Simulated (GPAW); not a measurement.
# WS2 (R3m) in GPAW: equation of state with r2SCAN

Aim: the equation of state of WS2 with r2SCAN.

Everything below comes from runs of GPAW 26.7.0. Logs are shortened: lines on timing, memory, paths and dates and some standing lists are left out, and cuts for length are marked. The log counts tension as positive stress, the text compression.

**1. The crystal as given**

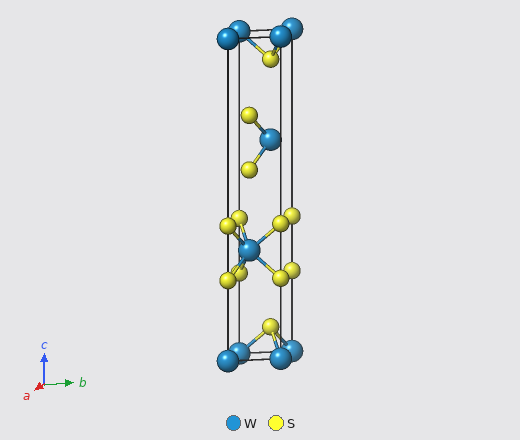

The structure, seen slightly off an axis (tungsten blue, sulfur yellow).

Measurements of this composition are mostly on another form, of space group No. 194.

**2. Equation of state, r2SCAN**

run.py reads:

```python
from ase import Atoms
from ase.eos import EquationOfState
from ase.io import Trajectory
from ase.units import GPa
from ase.parallel import parprint
from gpaw import GPAW, PW

atoms = Atoms(['W', 'S', 'S'],
              cell=[[1.579, 0.9116360751, 6.1633333333],
                    [-1.579, 0.9116360751, 6.1633333333],
                    [0.0, -1.8232721501, 6.1633333333]],
              scaled_positions=[[0.0, 0.0, 0.0],
                                [0.581, 0.581, 0.581],
                                [0.7503, 0.7503, 0.7503]],
              pbc=True)

traj = Trajectory('eos.traj', 'w')
volumes, energies = [], []
for x in [0.94, 0.96, 0.98, 1.0, 1.02, 1.04, 1.06]:
    a = atoms.copy()
    a.set_cell(atoms.cell * x**(1 / 3), scale_atoms=True)
    calc = GPAW(mode=PW(600),
                xc='MGGA_X_R2SCAN+MGGA_C_R2SCAN',
                kpts={'size': (7, 7, 7), 'gamma': True},
                occupations={'name': 'fermi-dirac', 'width': 0.05},
                nbands=25,
                convergence={'density': 1e-05, 'energy': 1e-05},
                maxiter=150,
                txt=f'eos-{x:.2f}.txt')
    a.calc = calc
    energies.append(a.get_potential_energy(force_consistent=True))
    volumes.append(a.get_volume())
    p = -a.get_stress()[:3].mean() / GPa
    calc.write(f'eos-{x:.2f}.gpw')
    traj.write(a)
    parprint(f'{x:.2f} {volumes[-1]:10.4f} A^3 {energies[-1]:14.6f} eV {p:9.3f} GPa', flush=True)

v0, e0, B = EquationOfState(volumes, energies, eos='birchmurnaghan').fit()
parprint(f'V0 = {v0:.4f} A^3, E0 = {e0:.6f} eV, B0 = {B / GPa:.2f} GPa')
```

Potentials or basis: GPAW PAW data sets (gpaw-data 1.2.1), pw.

Run with:

```bash
OMP_NUM_THREADS=1 mpirun -n 4 gpaw python run.py
```

Log:

```text
__  _  _
 | _ |_)|_||  |
 |__||  | ||/\| - 26.7.0

Input parameters:
  mode=PW(ecut=600.0),
  convergence={'density': 1e-05, 'energy': 1e-05},
  kpts=MonkhorstPack(size=(7, 7, 7), gamma=True),
  maxiter=150,
  nbands=25,
  occupations=Occupations(name='fermi-dirac', width=0.05),
  xc=XC(name='MGGA_X_R2SCAN+MGGA_C_R2SCAN')

Diagonalizing LCAO Hamiltonian
Converting LCAO to pw mode

       S

       S

       W

Atoms  # Å, Bohr magnetons
|   | symbol |        x |        y |         z |    initial magnetic moments |
|---|--------|----------|----------|-----------|-----------------------------|
| 0 |      W | 0.000000 | 0.000000 |  0.000000 | ( 0.0000,  0.0000,  0.0000) |
| 1 |      S | 0.000000 | 0.000000 | 10.523390 | ( 0.0000,  0.0000,  0.0000) |
| 2 |      S | 0.000000 | 0.000000 | 13.589844 | ( 0.0000,  0.0000,  0.0000) |

Unit cell  # Å
| periodic |         x |         y |        z |  lengths |    angles |
|----------|-----------|-----------|----------|----------|-----------|
|      yes |  1.546766 |  0.893026 | 6.037516 | 6.296156 | 28.442674 |
|      yes | -1.546766 |  0.893026 | 6.037516 | 6.296156 | 28.442674 |
|      yes |  0.000000 | -1.786052 | 6.037516 | 6.296156 | 28.442674 |

Number of symmetries: 6
Symmetry operations  # r_c * U_cc + t_c -> r_c
|   | kind |            matrix            |
|---|------|------------------------------|
| 0 |  E   |  1, 0, 0,  0, 1, 0,  0, 0, 1 |
| 1 |  σ   |  1, 0, 0,  0, 0, 1,  0, 1, 0 |
| 2 |  σ   |  0, 1, 0,  1, 0, 0,  0, 0, 1 |
| 3 |  C3  |  0, 1, 0,  0, 0, 1,  1, 0, 0 |
| 4 |  C3  |  0, 0, 1,  1, 0, 0,  0, 1, 0 |
| 5 |  σ   |  0, 0, 1,  0, 1, 0,  1, 0, 0 |

BZ-sampling:
  Number of BZ points: 343
  Number of IBZ points: 44

  Monkhorst-Pack size: [7, 7, 7]
  Monkhorst-Pack shift: [0, 0, 0]

K-points  # in reciprocal-cell coordinates
|     |                                coordinates |     weight |
|-----|--------------------------------------------|------------|
|   0 | (  0.00000000,   0.00000000,   0.00000000) | 0.00291545 |
|   1 | (  0.14285714,   0.00000000,  -0.14285714) | 0.01749271 |
|   2 | (  0.14285714,   0.00000000,   0.00000000) | 0.01749271 |
|   3 | (  0.14285714,   0.14285714,  -0.14285714) | 0.01749271 |
|   4 | (  0.14285714,   0.14285714,   0.00000000) | 0.01749271 |
|   5 | (  0.14285714,   0.14285714,   0.14285714) | 0.00583090 |
|   6 | (  0.28571429,  -0.14285714,  -0.14285714) | 0.01749271 |
|   7 | (  0.28571429,   0.00000000,  -0.28571429) | 0.01749271 |
|   8 | (  0.28571429,   0.00000000,  -0.14285714) | 0.03498542 |
|   9 | (  0.28571429,   0.00000000,   0.00000000) | 0.01749271 |
| ... |                                            |            |
|  43 | (  0.42857143,   0.42857143,   0.42857143) | 0.00583090 |

Plane wave coefficients: 1689
Cutoff: 600.0 eV

Spin-components: 1 (collinear spins)
Bands:           25
Projectors:      16
Spin-degeneracy: 2
Datatype:        complex128

Parallelization:
  kpt:    4
  domain: 1
  band:   1

Density:
  Valence electrons: 26.0
  Components: 1
  Grid points: [36 36 36]
  Charge: 0.0  # |e|

Potential:
  Grid points: [36 36 36]

species:
  W:
    name:    Tungsten
    Z:       74.0
    valence: 14
    core:    60
    charge:  0.0  # [|e|]
    compensation charges:
      type: gauss
      rc: 0.40  # [Å]
      lmax: 2
    cutoffs:
      filter: 2.36  # [Å]
      core: 3.02  # [Å]
    projectors
    | kind |    occ | energy [eV] | rcut [Å] |
    |------|--------|-------------|----------|
    |   5s |  2.000 |     -78.830 |    1.344 |
    |   6s |  2.000 |      -5.697 |    1.344 |
    |   5p |  6.000 |     -43.233 |    1.355 |
    |   6p |  0.000 |      -1.367 |    1.355 |
    |   5d |  4.000 |      -4.494 |    1.228 |
    |    d |        |      22.717 |    1.228 |

    Using partial waves for W as LCAO basis

  S:
    name:    Sulfur
    Z:       16.0
    valence: 6
    core:    10
    charge:  0.0  # [|e|]
    compensation charges:
      type: gauss
      rc: 0.24  # [Å]
      lmax: 2
    cutoffs:
      filter: 1.77  # [Å]
      core: 1.66  # [Å]
    projectors
    | kind |    occ | energy [eV] | rcut [Å] |
    |------|--------|-------------|----------|
    |   3s |  2.000 |     -17.254 |    0.974 |
    |   3p |  4.000 |      -7.008 |    0.979 |
    |    s |        |       9.957 |    0.974 |
    |    p |        |      20.203 |    0.979 |
    |    d |        |       0.000 |    0.900 |

    Using partial waves for S as LCAO basis

Reference energy: -460486.911450  # eV

eigensolver:
  PPCG
  Converge bands: occupied
  niter=2

density mixing:
  MSR1-Mixer
  Pratt-step length: 0.05
  Maximum mixing coefficient: 0.75
  Old densities: 10
  SVD Regularization: 0.005
  Good broyden scale: 1.0
  Trust region scale: 1.0
  Backstep threshold: 4.0
  History deletion threshold: 6.0
  Fourier metric: weight=20.0, sigma=0.015

occupation numbers:
  Fermi-Dirac:
    width: 0.0500  # eV

poisson solver:
  ecut: 4800.0  # eV

xc functional:
  name: MGGA_X_R2SCAN+MGGA_C_R2SCAN with 2 nearest neighbor stencil

convergence criteria:
[... 6 lines left out ...]
|iter     | |      energy | eigst |  dens |
|---------|-|-------------|-------|-------|
|iter:   1| |  -49.406614 | +0.29 |       |
|iter:   2| |  -43.671721 | -1.58 | -1.21 |
|iter:   3| |  -43.840809 | -1.51 | -1.23 |
|iter:   4| |  -43.602481 | -2.20 | -1.37 |
|iter:   5| |  -43.581827 | -2.87 | -1.62 |
|iter:   6| |  -43.583360 | -3.11 | -1.85 |
|iter:   7| |  -43.583885 | -4.42 | -2.72 |
|iter:   8| |  -43.583820 | -5.17 | -2.98 |
|iter:   9| |  -43.583837c| -5.91 | -3.34 |
|iter:  10| |  -43.583837c| -7.68c| -4.34 |
|iter:  11| |  -43.583837c| -7.64c| -4.84 |
|iter:  12| |  -43.583837c| -8.30c| -5.44c|

Converged in 12 steps
Energy contributions relative to reference atoms: (reference = -460486.911450)

Energy contributions:
  Kinetic:          36.052873
  Coulomb:         -34.126358
  Zero:             -0.086859
  External:          0.000000
  Xc:              -45.423493
  Entropy:          -0.000000
  Spinorbit:         0.000000
  ----------------------------
  Free energy:     -43.583837
  Extrapolated:    -43.583837

dipole moment: (0.000000, -0.000000, -49.969813)  # |e|*Ang

Fermi level: 10.248
Eigenvalues  # (at kpt = [0.000, 0.000, 0.000])
| band index |      eig [eV] | occ [0-2] |
|------------|---------------|-----------|
|          0 |       -66.728 |     2.000 |
|        ... |               |           |
|          5 |        -4.962 |     2.000 |
|          6 |         1.202 |     2.000 |
|          7 |         5.626 |     2.000 |
|          8 |         5.626 |     2.000 |
|          9 |         7.048 |     2.000 |
|         10 |         7.048 |     2.000 |
[... 8 lines left out ...]
|         19 |        18.959 |     0.000 |
|         20 |        20.162 |     0.000 |
|        ... |               |           |
|         24 |        23.795 |     0.000 |

Gap: 1.232 eV
Transition (v -> c):
  (s=0, k=43, n=12, [0.43, 0.43, 0.43]) -> (s=0, k=1, n=13, [0.14, 0.00, -0.14])
Direct/indirect transitions are different
Direct gap: 2.567 eV
Transition at: (s=0, k=43, n=12, [0.43, 0.43, 0.43])

Stress tensor  # eV/Ang^3
|         x |         y |         z |
|-----------|-----------|-----------|
| -0.095370 |  0.000000 | -0.000000 |
|  0.000000 | -0.095370 |  0.000000 |
| -0.000000 |  0.000000 | -0.091760 |

# Writing to eos-0.94.gpw (mode='')
```

Wall time 12 min (4 MPI ranks of Arm Neoverse V2, shared host); peak memory 0.91 GiB.

Results:

```yaml
Equilibrium_volume: "18.02 Å³/atom (rough: see the caveat)"
Bulk_modulus_at_fixed_shape_and_positions: 166 GPa (rough)
```

Energy against volume, from the lowest point:
| volume (Å³/atom) | energy (meV/atom) |
| --- | --- |
| 16.679 | 59.32 |
| 17.034 | 30.90 |
| 17.389 | 12.16 |
| 17.744 | 2.16 |
| 18.099 | 0.00 |
| 18.454 | 4.92 |
| 18.809 | 16.20 |

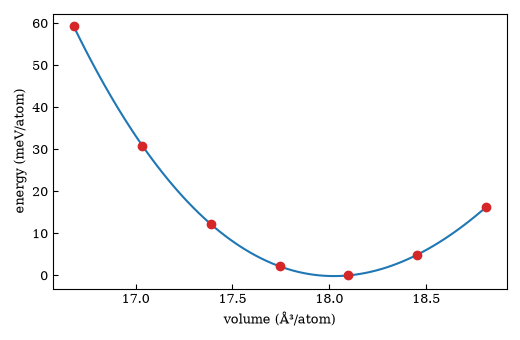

The points and the Birch-Murnaghan fit.

Caveat: the cell was scaled at fixed shape and fractional positions, which overstates the stiffness of a crystal with free parameters, most of all of layers and chains; the PAW data sets were made with another functional, which shifts forces and pressure a little; the program warned that so skewed a cell can give wrong results.
